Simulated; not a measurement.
## Molecular dynamics, with input and output: CH4FNOSi (part 1 of 3)

System: CH4FNOSi, SMILES OC1(F)N[SiH2]1.
Method: RKS BLYP/6-31G*.

The geometry comes from this level: PBE0-D4/def2-TZVP. Figures and captions count atoms from 1; the log counts them from 0 in places.

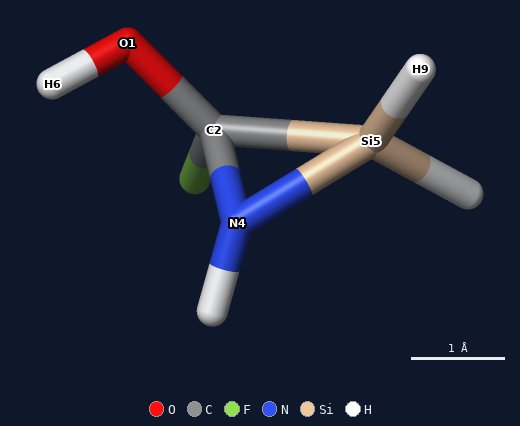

Fig. 1: The starting structure (stick view, seen at a tilt; atoms are numbered from 1 in the order of the input).

## Input
```yaml
crystal:
  periodic: [false, false, false]
  atoms:
    - {symbol: O, position_ang: [1.078413, 1.460633, 0.268817]}
    - {symbol: C, position_ang: [0.609988, 0.234984, -0.085814]}
    - {symbol: F, position_ang: [1.559452, -0.429612, -0.840538]}
    - {symbol: N, position_ang: [-0.703221, 0.147068, -0.658260]}
    - {symbol: Si, position_ang: [-0.642674, -0.793755, 0.795602]}
    - {symbol: H, position_ang: [0.997473, 2.052319, -0.490903]}
    - {symbol: H, position_ang: [-0.806483, -0.105703, -1.631183]}
    - {symbol: H, position_ang: [-0.495751, -2.264254, 0.717402]}
    - {symbol: H, position_ang: [-1.508596, -0.347981, 1.907776]}
basis:
  gaussian: {orbitals: "6-31G*"}
hamiltonian: {xc: {name: BLYP}}
md: {timestep: 0.5 fs, n_steps: 50, ensemble: nve, temperature: 700, initial_velocities: maxwell_boltzmann, seed: 14}
```

Run as:
```bash
dft run in.yaml --threads 2 --pin off --events-out ev --progress --plain --max-ram 4352MiB
```

## What the program printed
```
Functional definition: BLYP
  name "BLYP"
  cite "Becke, Phys. Rev. A 38, 3098 (1988) doi:10.1103/PhysRevA.38.3098"
  cite "Lee, Yang & Parr, Phys. Rev. B 37, 785 (1988) doi:10.1103/PhysRevB.37.785"
  parameter beta = 0.0042
  parameter a = 0.04918
  parameter b = 0.132
  parameter c = 0.2533
  parameter d = 0.349
  exchange = b88_x(beta = beta)
  correlation = lyp_c(a = a, b = b, c = c, d = d)
988 factors; their error is unknown
mean field evaluation 1: about -15219.4751 eV, gradient 7.4e1 eV
mean field evaluation 2: about -15176.0215 eV, gradient 1.4e2 eV
mean field evaluation 4: about -15229.5241 eV, gradient 1.4e1 eV
mean field evaluation 8: about -15229.8438 eV, gradient 2.6e-1 eV
mean field evaluation 16: about -15229.7637 eV, gradient 3.3e-3 eV
mean field -15229.76367842 eV, -559.6834920772 hartree, gradient 2.9e-5 eV, S^2 0.000000; 0 other end points of the search recorded, 0 dependent functions left out
the calculation of the forces begins
reference -15229.76395538 eV, -559.6835022556 hartree; 24, 24 occupied and 63, 63 virtual orbitals, 988 factors
md step     0: t =     0.00 fs  T =   700.0 K  F+E_penalty+E_count = -15229.76367842 eV  E_kin = 0.633374 eV  conserved = -15229.13030442 eV  (29 SCF iters)
these checks for a lower state are left out or cut short: starts, cluster_reference, orbital_swaps, neighbouring_geometries, increment
988 factors; their error is unknown
mean field -15229.77574587 eV, -559.6839355480 hartree, gradient 1.1e-5 eV, S^2 0.000000; 0 other end points of the search recorded, 0 dependent functions left out
the calculation of the forces begins
reference -15229.77602202 eV, -559.6839456963 hartree; 24, 24 occupied and 63, 63 virtual orbitals, 988 factors
md step     1: t =     0.50 fs  T =   713.4 K  F+E_penalty+E_count = -15229.77574587 eV  E_kin = 0.645488 eV  conserved = -15229.13025786 eV  (32 SCF iters)
[... from here on the SCF iterations and repeated set-up lines of each step are left out, up to the last step ...]
md step     2: t =     1.00 fs  T =   689.8 K  F+E_penalty+E_count = -15229.75371732 eV  E_kin = 0.624184 eV  conserved = -15229.12953376 eV  (32 SCF iters)
md step     3: t =     1.50 fs  T =   640.1 K  F+E_penalty+E_count = -15229.70774270 eV  E_kin = 0.579212 eV  conserved = -15229.12853070 eV  (33 SCF iters)
md step     4: t =     2.00 fs  T =   580.6 K  F+E_penalty+E_count = -15229.65292047 eV  E_kin = 0.525351 eV  conserved = -15229.12756986 eV  (33 SCF iters)
md step     5: t =     2.50 fs  T =   527.5 K  F+E_penalty+E_count = -15229.60415636 eV  E_kin = 0.477306 eV  conserved = -15229.12685071 eV  (33 SCF iters)
md step     6: t =     3.00 fs  T =   493.3 K  F+E_penalty+E_count = -15229.57279103 eV  E_kin = 0.446313 eV  conserved = -15229.12647803 eV  (33 SCF iters)
md step     7: t =     3.50 fs  T =   484.3 K  F+E_penalty+E_count = -15229.56474033 eV  E_kin = 0.438242 eV  conserved = -15229.12649870 eV  (32 SCF iters)
md step     8: t =     4.00 fs  T =   500.3 K  F+E_penalty+E_count = -15229.57964614 eV  E_kin = 0.452723 eV  conserved = -15229.12692333 eV  (32 SCF iters)
md step     9: t =     4.50 fs  T =   533.9 K  F+E_penalty+E_count = -15229.61075911 eV  E_kin = 0.483045 eV  conserved = -15229.12771440 eV  (32 SCF iters)
md step    10: t =     5.00 fs  T =   571.4 K  F+E_penalty+E_count = -15229.64572036 eV  E_kin = 0.516977 eV  conserved = -15229.12874385 eV  (33 SCF iters)
md step    11: t =     5.50 fs  T =   595.9 K  F+E_penalty+E_count = -15229.66887681 eV  E_kin = 0.539148 eV  conserved = -15229.12972891 eV  (33 SCF iters)
md step    12: t =     6.00 fs  T =   592.1 K  F+E_penalty+E_count = -15229.66597347 eV  E_kin = 0.535761 eV  conserved = -15229.13021234 eV  (32 SCF iters)
md step    13: t =     6.50 fs  T =   554.2 K  F+E_penalty+E_count = -15229.63119306 eV  E_kin = 0.501461 eV  conserved = -15229.12973214 eV  (32 SCF iters)
md step    14: t =     7.00 fs  T =   492.2 K  F+E_penalty+E_count = -15229.57365265 eV  E_kin = 0.445396 eV  conserved = -15229.12825625 eV  (32 SCF iters)
md step    15: t =     7.50 fs  T =   431.5 K  F+E_penalty+E_count = -15229.51695311 eV  E_kin = 0.390387 eV  conserved = -15229.12656573 eV  (32 SCF iters)
md step    16: t =     8.00 fs  T =   399.1 K  F+E_penalty+E_count = -15229.48699730 eV  E_kin = 0.361128 eV  conserved = -15229.12586964 eV  (32 SCF iters)
md step    17: t =     8.50 fs  T =   406.3 K  F+E_penalty+E_count = -15229.49433015 eV  E_kin = 0.367650 eV  conserved = -15229.12668030 eV  (31 SCF iters)
md step    18: t =     9.00 fs  T =   440.4 K  F+E_penalty+E_count = -15229.52676317 eV  E_kin = 0.398470 eV  conserved = -15229.12829329 eV  (33 SCF iters)
md step    19: t =     9.50 fs  T =   475.0 K  F+E_penalty+E_count = -15229.55940407 eV  E_kin = 0.429830 eV  conserved = -15229.12957365 eV  (32 SCF iters)
md step    20: t =    10.00 fs  T =   487.9 K  F+E_penalty+E_count = -15229.57142702 eV  E_kin = 0.441504 eV  conserved = -15229.12992319 eV  (32 SCF iters)
md step    21: t =    10.50 fs  T =   471.1 K  F+E_penalty+E_count = -15229.55572051 eV  E_kin = 0.426285 eV  conserved = -15229.12943584 eV  (33 SCF iters)
md step    22: t =    11.00 fs  T =   430.8 K  F+E_penalty+E_count = -15229.51830448 eV  E_kin = 0.389782 eV  conserved = -15229.12852214 eV  (33 SCF iters)
md step    23: t =    11.50 fs  T =   381.2 K  F+E_penalty+E_count = -15229.47245644 eV  E_kin = 0.344881 eV  conserved = -15229.12757505 eV  (33 SCF iters)
md step    24: t =    12.00 fs  T =   337.9 K  F+E_penalty+E_count = -15229.43260593 eV  E_kin = 0.305759 eV  conserved = -15229.12684659 eV  (32 SCF iters)
md step    25: t =    12.50 fs  T =   313.5 K  F+E_penalty+E_count = -15229.41015905 eV  E_kin = 0.283702 eV  conserved = -15229.12645665 eV  (33 SCF iters)
md step    26: t =    13.00 fs  T =   314.9 K  F+E_penalty+E_count = -15229.41133797 eV  E_kin = 0.284895 eV  conserved = -15229.12644289 eV  (33 SCF iters)
md step    27: t =    13.50 fs  T =   342.2 K  F+E_penalty+E_count = -15229.43640147 eV  E_kin = 0.309602 eV  conserved = -15229.12679940 eV  (33 SCF iters)
md step    28: t =    14.00 fs  T =   389.2 K  F+E_penalty+E_count = -15229.47968507 eV  E_kin = 0.352195 eV  conserved = -15229.12749008 eV  (32 SCF iters)
md step    29: t =    14.50 fs  T =   444.1 K  F+E_penalty+E_count = -15229.53026306 eV  E_kin = 0.401833 eV  conserved = -15229.12842999 eV  (32 SCF iters)
md step    30: t =    15.00 fs  T =   490.8 K  F+E_penalty+E_count = -15229.57350726 eV  E_kin = 0.444070 eV  conserved = -15229.12943772 eV  (33 SCF iters)
md step    31: t =    15.50 fs  T =   512.8 K  F+E_penalty+E_count = -15229.59421760 eV  E_kin = 0.464034 eV  conserved = -15229.13018388 eV  (33 SCF iters)
md step    32: t =    16.00 fs  T =   499.2 K  F+E_penalty+E_count = -15229.58190437 eV  E_kin = 0.451677 eV  conserved = -15229.13022716 eV  (34 SCF iters)
md step    33: t =    16.50 fs  T =   451.0 K  F+E_penalty+E_count = -15229.53737295 eV  E_kin = 0.408112 eV  conserved = -15229.12926085 eV  (33 SCF iters)
md step    34: t =    17.00 fs  T =   385.9 K  F+E_penalty+E_count = -15229.47671570 eV  E_kin = 0.349176 eV  conserved = -15229.12753961 eV  (33 SCF iters)
md step    35: t =    17.50 fs  T =   332.3 K  F+E_penalty+E_count = -15229.42671747 eV  E_kin = 0.300684 eV  conserved = -15229.12603309 eV  (33 SCF iters)
md step    36: t =    18.00 fs  T =   314.4 K  F+E_penalty+E_count = -15229.41022594 eV  E_kin = 0.284450 eV  conserved = -15229.12577615 eV  (30 SCF iters)
md step    37: t =    18.50 fs  T =   336.3 K  F+E_penalty+E_count = -15229.43117814 eV  E_kin = 0.304301 eV  conserved = -15229.12687745 eV  (31 SCF iters)
md step    38: t =    19.00 fs  T =   380.8 K  F+E_penalty+E_count = -15229.47297294 eV  E_kin = 0.344528 eV  conserved = -15229.12844527 eV  (33 SCF iters)
md step    39: t =    19.50 fs  T =   421.9 K  F+E_penalty+E_count = -15229.51125591 eV  E_kin = 0.381754 eV  conserved = -15229.12950180 eV  (33 SCF iters)
md step    40: t =    20.00 fs  T =   440.8 K  F+E_penalty+E_count = -15229.52856614 eV  E_kin = 0.398880 eV  conserved = -15229.12968663 eV  (32 SCF iters)
md step    41: t =    20.50 fs  T =   432.4 K  F+E_penalty+E_count = -15229.52046943 eV  E_kin = 0.391270 eV  conserved = -15229.12919947 eV  (33 SCF iters)
md step    42: t =    21.00 fs  T =   403.2 K  F+E_penalty+E_count = -15229.49322993 eV  E_kin = 0.364808 eV  conserved = -15229.12842149 eV  (33 SCF iters)
md step    43: t =    21.50 fs  T =   365.3 K  F+E_penalty+E_count = -15229.45823269 eV  E_kin = 0.330571 eV  conserved = -15229.12766182 eV  (33 SCF iters)
md step    44: t =    22.00 fs  T =   331.6 K  F+E_penalty+E_count = -15229.42709980 eV  E_kin = 0.300004 eV  conserved = -15229.12709571 eV  (33 SCF iters)
md step    45: t =    22.50 fs  T =   311.6 K  F+E_penalty+E_count = -15229.40870976 eV  E_kin = 0.281911 eV  conserved = -15229.12679837 eV  (33 SCF iters)
md step    46: t =    23.00 fs  T =   310.6 K  F+E_penalty+E_count = -15229.40778641 eV  E_kin = 0.280993 eV  conserved = -15229.12679385 eV  (33 SCF iters)
md step    47: t =    23.50 fs  T =   328.6 K  F+E_penalty+E_count = -15229.42438802 eV  E_kin = 0.297304 eV  conserved = -15229.12708424 eV  (32 SCF iters)
md step    48: t =    24.00 fs  T =   360.5 K  F+E_penalty+E_count = -15229.45387114 eV  E_kin = 0.326221 eV  conserved = -15229.12765026 eV  (33 SCF iters)
md step    49: t =    24.50 fs  T =   396.7 K  F+E_penalty+E_count = -15229.48732417 eV  E_kin = 0.358903 eV  conserved = -15229.12842130 eV  (33 SCF iters)
these checks for a lower state are left out or cut short: starts, cluster_reference, orbital_swaps, neighbouring_geometries, increment
988 factors; their error is unknown
mean field -15229.51290507 eV, -559.6742763267 hartree, gradient 8.3e-6 eV, S^2 0.000000; 0 other end points of the search recorded, 0 dependent functions left out
the calculation of the forces begins
reference -15229.51318871 eV, -559.6742867503 hartree; 24, 24 occupied and 63, 63 virtual orbitals, 988 factors
988 factors; their error is unknown
mean field evaluation 416: about -15229.5931 eV, gradient 1.4e-4 eV
mean field -15229.51290507 eV, -559.6742763267 hartree, gradient 8.3e-6 eV, S^2 0.000000; 1 other end points of the search recorded, 0 dependent functions left out
the calculation of the forces begins
reference -15229.51318871 eV, -559.6742867503 hartree; 24, 24 occupied and 63, 63 virtual orbitals, 988 factors
md step    50: t =    25.00 fs  T =   424.0 K  F+E_penalty+E_count = -15229.51290507 eV  E_kin = 0.383682 eV  conserved = -15229.12922342 eV  (52 SCF iters)
```

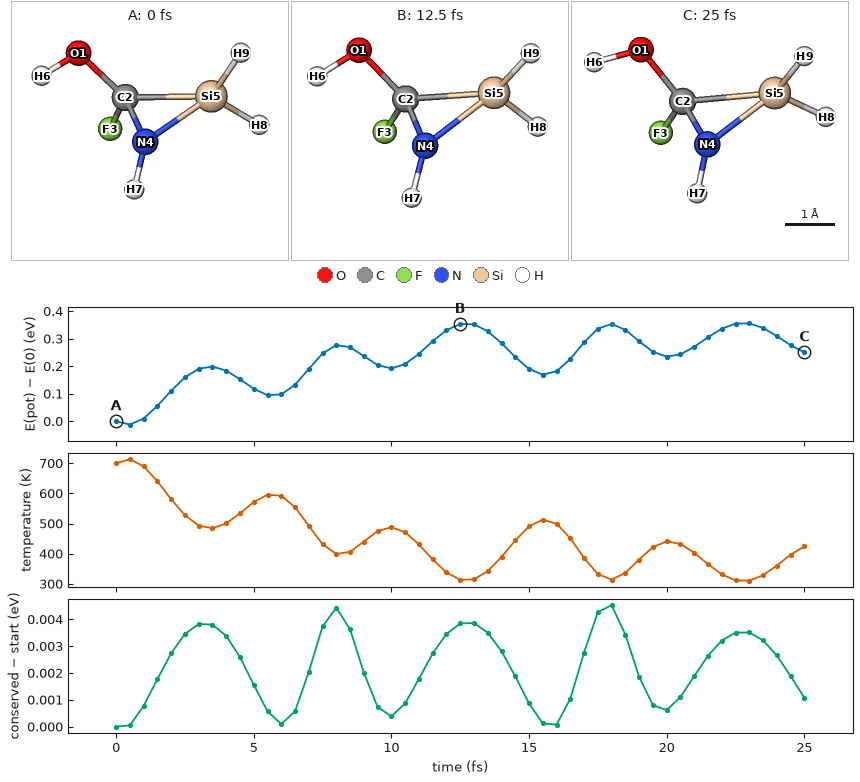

Fig. 2: Frames of the molecular dynamics (ball-and-stick, seen at a tilt) above the curves, on which the letters mark them. The trajectory kept here has 51 frames over 25 fs. The temperature starts at 700 K, ranges from 311 to 713 K and averages 386 K over the second half. The potential energy ends 0.251 eV above its first value. The conserved quantity stays within 0.0045 eV. After an unweighted best fit of the last frame on the first, the root-mean-square displacement is 0.22 Å, and H6 has moved furthest (0.40 Å).

```
Total energy: -15229.51318871 eV, -559.6742867503 hartree
Atom 0 at     1.077021     1.440706     0.351033 Å, force     0.103841     0.015836    -0.420401 eV/Å
Atom 1 at     0.642214     0.215194    -0.180048 Å, force    -0.422576     0.040801     1.409986 eV/Å
Atom 2 at     1.650446    -0.343274    -0.986812 Å, force    -0.445622    -0.026310     0.336926 eV/Å
Atom 3 at    -0.692214     0.049195    -0.692851 Å, force     0.553456    -0.073006    -1.353384 eV/Å
Atom 4 at    -0.730402    -0.778460     0.894358 Å, force     0.353636     0.923675    -0.145587 eV/Å
Atom 5 at     1.517974     2.016861    -0.339908 Å, force    -0.380636    -0.505940     0.042230 eV/Å
Atom 6 at    -0.689010    -0.311445    -1.681281 Å, force    -0.472399     0.270506     0.817758 eV/Å
Atom 7 at    -0.604724    -2.244752     0.949016 Å, force     0.015408    -0.390501    -0.063139 eV/Å
Atom 8 at    -1.823175    -0.267563     1.879226 Å, force     0.694893    -0.255061    -0.624389 eV/Å
Dipole moment:    -0.079689    -0.081479    -0.235023 e Å
```

## Trajectory as extended XYZ (Å, eV, eV/Å), 48 of the 51 frames kept, from step=0 to step=50
```
9
Properties=species:S:1:pos:R:3:forces:R:3 step=0 time_fs=0.0 energy=-15229.76368 temperature=700.0
O     1.0784    1.4606    0.2688    0.4531   0.4826   1.2254
C     0.6100    0.2350   -0.0858   -0.0211  -0.0386   0.0290
F     1.5595   -0.4296   -0.8405    0.8071  -0.6525  -0.6008
N    -0.7032    0.1471   -0.6583   -0.6827   0.5890  -0.3262
Si   -0.6427   -0.7938    0.7956   -0.2313  -0.5421   0.8360
H     0.9975    2.0523   -0.4909   -0.1020   0.5602  -0.7623
H    -0.8065   -0.1057   -1.6312   -0.0658  -0.1721  -0.5988
H    -0.4958   -2.2643    0.7174    0.0229  -0.2476   0.0219
H    -1.5086   -0.3480    1.9078   -0.1802   0.0212   0.1758
9
Properties=species:S:1:pos:R:3:forces:R:3 step=1 time_fs=0.5 energy=-15229.77575 temperature=713.4
O     1.0794    1.4596    0.2720    0.3413   0.7888   0.7319
C     0.6075    0.2348   -0.0854    0.1395  -0.0981  -0.0706
F     1.5610   -0.4272   -0.8445    0.7507  -0.6220  -0.5102
N    -0.6995    0.1440   -0.6610   -0.9082   0.3665  -1.1320
Si   -0.6447   -0.7922    0.7996   -0.0946  -0.8254   0.5426
H     1.0011    2.0475   -0.5059   -0.0257   0.2647  -0.3084
H    -0.8168   -0.1103   -1.6566    0.0915   0.0680   0.3555
H    -0.4992   -2.2739    0.7092    0.0094  -0.0400   0.0574
H    -1.5094   -0.3577    1.9023   -0.3040   0.0974   0.3337
9
Properties=species:S:1:pos:R:3:forces:R:3 step=2 time_fs=1.0 energy=-15229.75372 temperature=689.8
O     1.0804    1.4587    0.2752    0.2326   1.0760   0.2257
C     0.6051    0.2346   -0.0850    0.2987  -0.1468  -0.1682
F     1.5627   -0.4248   -0.8485    0.6926  -0.5903  -0.4191
N    -0.6960    0.1410   -0.6639   -1.1241   0.1880  -1.7608
Si   -0.6468   -0.7907    0.8036    0.0359  -1.0895   0.2519
H     1.0047    2.0433   -0.5217    0.0458  -0.0224   0.1565
H    -0.8269   -0.1147   -1.6812    0.2432   0.2583   1.1376
H    -0.5025   -2.2836    0.7011   -0.0028   0.1583   0.0944
H    -1.5108   -0.3671    1.8977   -0.4219   0.1683   0.4820
9
Properties=species:S:1:pos:R:3:forces:R:3 step=3 time_fs=1.5 energy=-15229.70774 temperature=640.1
O     1.0815    1.4579    0.2785    0.1317   1.3085  -0.2431
C     0.6027    0.2344   -0.0846    0.4516  -0.1857  -0.2606
F     1.5645   -0.4226   -0.8526    0.6340  -0.5577  -0.3288
N    -0.6926    0.1380   -0.6671   -1.3168   0.0557  -2.1879
Si   -0.6488   -0.7893    0.8077    0.1526  -1.3209  -0.0257
H     1.0084    2.0390   -0.5371    0.1076  -0.2653   0.5816
H    -0.8365   -0.1184   -1.7031    0.3782   0.3954   1.7226
H    -0.5059   -2.2929    0.6932   -0.0133   0.3397   0.1316
H    -1.5133   -0.3761    1.8942   -0.5256   0.2302   0.6103
```

Cost: the run behind this (9 atoms in its input) needed 78 s on 2 threads of Arm Neoverse V1. The host was shared, and the program was a development build.
